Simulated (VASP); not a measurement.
# Band structure of CdS, by element

Hawleyite (CdS), cubic, space group F4̄3m (No. 216), with a = 5.916 Å. Calculated in VASP with the PBE functional (a plane-wave cutoff of 300 eV and 6 × 6 × 6 k-points). The size of the dots shows how much of each state lies on each element, as shares of the weight projected on atoms.

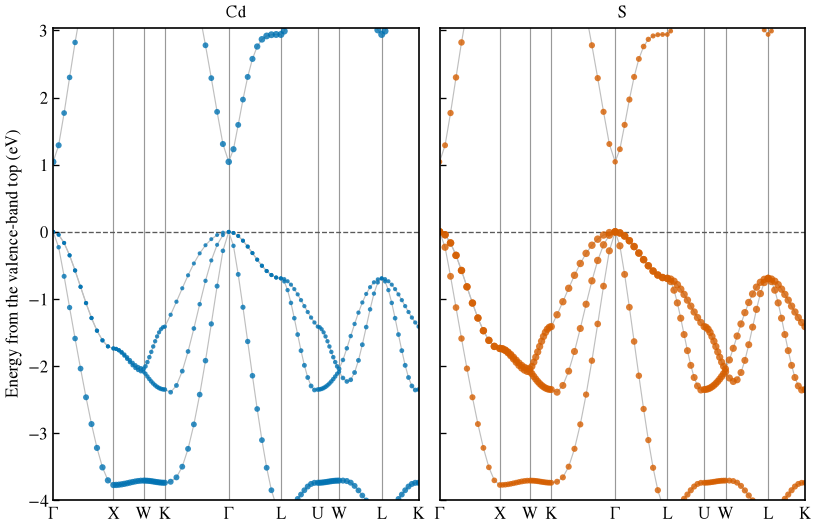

At the valence-band top, at Γ, 78 % of the weight lies on S and 22 % on Cd. At the conduction-band bottom, at Γ, 59 % of the weight lies on Cd and 41 % on S. Both band edges lie at Γ on this path. The smallest gap on the path, 1.04 eV, is a vertical one to within 0.01 eV. PBE as a rule gives too small a gap, so the measured one is probably larger. The run leaves out spin–orbit coupling, which splits some of these bands by up to a few tenths of an eV.

Run time: 3.4 s on 8 MPI ranks of Intel Xeon 6975P-C (Granite Rapids), shared host (VASP, SCF and bands, PBE, CdS, 2 atoms, k-mesh 6×6×6, cutoff 300 eV).
